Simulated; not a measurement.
## Run report: HBr, geometry relaxation

HBr, computed with RKS PBE0-D4/def2-TZVP.

Figures and captions count atoms from 1; the log counts them from 0 in places.

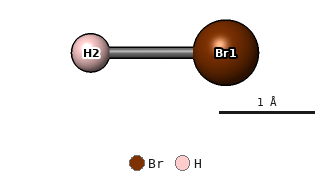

**Figure 1.** The input geometry (ball-and-stick view, seen on its broad side; atoms are numbered from 1 in the order of the input). Bond lengths as drawn: Br–H 1.42 Å.

### Results in brief

| quantity | value |
| --- | --- |
| outcome | converged |
| total energy | −70054.5783 eV |
| mean-field energy | −70054.5728 eV |
| dispersion energy | −0.0055 eV |
| SCF solution under orbital rotations | stable |
| largest force (length of the vector) at the end | under 0.001 eV/Å |
| dipole moment | 0.95 D |
| hardware | 8 threads of Arm Neoverse V1, 23 GiB of memory available, shared host |
| wall time | 0.7 s (CPU time 3.2 s) |
| peak memory | 0.5 GiB |

### Input file
```yaml
crystal:
  periodic: [false, false, false]
  atoms:
    - {symbol: Br, position_ang: [-0.031771, 2.417365, -0.766415]}
    - {symbol: H, position_ang: [0.841785, 2.211783, -1.871182]}
basis:
  gaussian: {orbitals: def2-TZVP}
hamiltonian: {xc: pbe0, dispersion: d4}
relax: {f_tol: 0.005, max_steps: 200}
```

Run as:
```bash
dft run in.yaml --threads 8 --pin off --events-out ev --progress --plain --max-ram 19148MiB
```

### What the program printed
```
Functional definition: PBE0
  name "PBE0"
  cite "Adamo & Barone, J. Chem. Phys. 110, 6158 (1999) doi:10.1063/1.478522"
  cite "Perdew, Burke & Ernzerhof, Phys. Rev. Lett. 77, 3865 (1996) doi:10.1103/PhysRevLett.77.3865"
  parent pbe
  parameter a = 0.25
  parameter kappa = 0.804
  parameter beta = 0.06672455060314922
  exchange = (1 - a)*pbe_x(kappa = kappa, mu = beta*pi^2/3) + a*exact_x
  correlation = pbe_c(beta = beta)
457 factors; their error is unknown
mean field evaluation 1: about -70054.0302 eV, gradient 6.5e0 eV
mean field evaluation 2: about -70054.0959 eV, gradient 3.6e0 eV
mean field evaluation 4: about -70054.1323 eV, gradient 7.0e-2 eV
mean field evaluation 8: about -70054.5727 eV, gradient 7.4e-3 eV
mean field -70054.57268077 eV, -2574.4580613233 hartree, gradient 2.1e-5 eV, S^2 0.000000; 0 other end points of the search recorded, 0 dependent functions left out
the calculation of the forces begins
reference -70054.57269804 eV, -2574.4580619583 hartree; 18, 18 occupied and 36, 36 virtual orbitals, 457 factors
relax step   1: F+E_penalty+E_count = -70054.57820101 eV  Δ(F+E_penalty+E_count) = +0.000e0 eV  max|allowed force component| = 5.589e-2 eV/Å  Δτ_max = 0.0000 Å  (23 SCF iters, accepted)
these checks for a lower state are left out or cut short: starts, cluster_reference, orbital_swaps, neighbouring_geometries, increment
457 factors; their error is unknown
mean field evaluation 16: about -70054.1322 eV, gradient 1.3e-4 eV
mean field -70054.57277876 eV, -2574.4580649245 hartree, gradient 9.2e-6 eV, S^2 0.000000; 0 other end points of the search recorded, 0 dependent functions left out
the calculation of the forces begins
reference -70054.57279604 eV, -2574.4580655594 hartree; 18, 18 occupied and 36, 36 virtual orbitals, 457 factors
relax step   2: F+E_penalty+E_count = -70054.57829825 eV  Δ(F+E_penalty+E_count) = -9.724e-5 eV  max|allowed force component| = 1.006e-2 eV/Å  Δτ_max = 0.0011 Å  (29 SCF iters, accepted)
these checks for a lower state are left out or cut short: starts, cluster_reference, orbital_swaps, neighbouring_geometries, increment
457 factors; their error is unknown
mean field -70054.57278216 eV, -2574.4580650494 hartree, gradient 9.1e-6 eV, S^2 0.000000; 0 other end points of the search recorded, 0 dependent functions left out
the calculation of the forces begins
reference -70054.57279944 eV, -2574.4580656843 hartree; 18, 18 occupied and 36, 36 virtual orbitals, 457 factors
relax step   3: F+E_penalty+E_count = -70054.57830148 eV  Δ(F+E_penalty+E_count) = -3.233e-6 eV  max|allowed force component| = 2.443e-5 eV/Å  Δτ_max = 0.0002 Å  (29 SCF iters, accepted)
457 factors; their error is unknown
mean field evaluation 32: about -70054.1322 eV, gradient 1.2e-4 eV
```

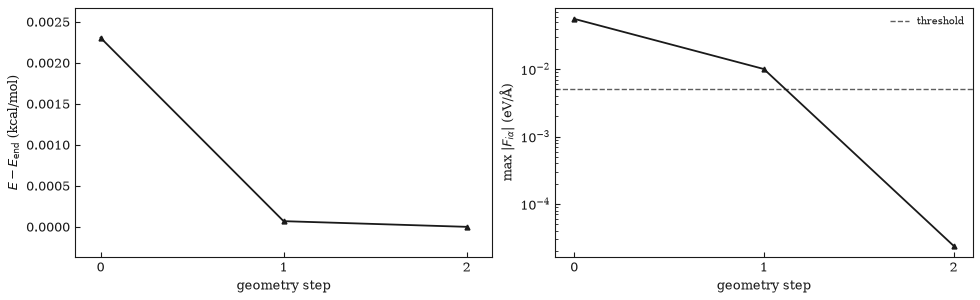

**Figure 2.** Progress of the relaxation, step by step (the first geometry is step 0 here and step 1 in the log). No atom moves by more than 0.005 Å after the best rigid fit. After 2 geometry steps the energy has fallen by next to nothing (0.0 kcal/mol). Largest force component: 0.056 eV/Å at the start, under 0.0001 eV/Å at the end.

```
mean field -70054.57278216 eV, -2574.4580650494 hartree, gradient 9.1e-6 eV, S^2 0.000000; 1 other end points of the search recorded, 0 dependent functions left out
the calculation of the forces begins
reference -70054.57279944 eV, -2574.4580656843 hartree; 18, 18 occupied and 36, 36 virtual orbitals, 457 factors
Total energy: -70054.57831875 eV, -2574.4582685156 hartree
Atom 0 at    -0.030916     2.417164    -0.767496 Å, force    -0.000019     0.000005     0.000024 eV/Å
Atom 1 at     0.840930     2.211984    -1.870101 Å, force     0.000019    -0.000005    -0.000024 eV/Å
Dipole moment:     0.121729    -0.028648    -0.153948 e Å
```

### Trajectory as extended XYZ (Å, eV, eV/Å), 3 frames, from step=1 to step=3
```
2
Properties=species:S:1:pos:R:3:forces:R:3 step=1 energy=-70054.57820
Br   -0.0318    2.4174   -0.7664    0.0442  -0.0104  -0.0559
H     0.8418    2.2118   -1.8712   -0.0442   0.0104   0.0559
2
Properties=species:S:1:pos:R:3:forces:R:3 step=2 energy=-70054.57830
Br   -0.0311    2.4172   -0.7673    0.0080  -0.0019  -0.0101
H     0.8411    2.2119   -1.8703   -0.0080   0.0019   0.0101
2
Properties=species:S:1:pos:R:3:forces:R:3 step=3 energy=-70054.57830
Br   -0.0309    2.4172   -0.7675    0.0000   0.0000   0.0000
H     0.8409    2.2120   -1.8701    0.0000   0.0000   0.0000
```

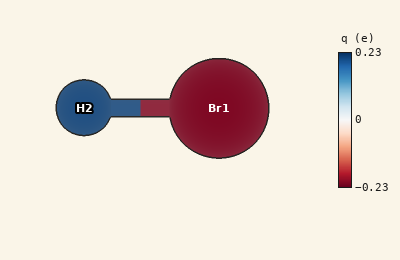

**Figure 3.** Mulliken charges, as the colour of each atom (ball-and-stick view, seen at a tilt; atoms are numbered from 1 in the order of the input; Mulliken charges depend strongly on the basis). By element: Br −0.22 and H +0.22 e.
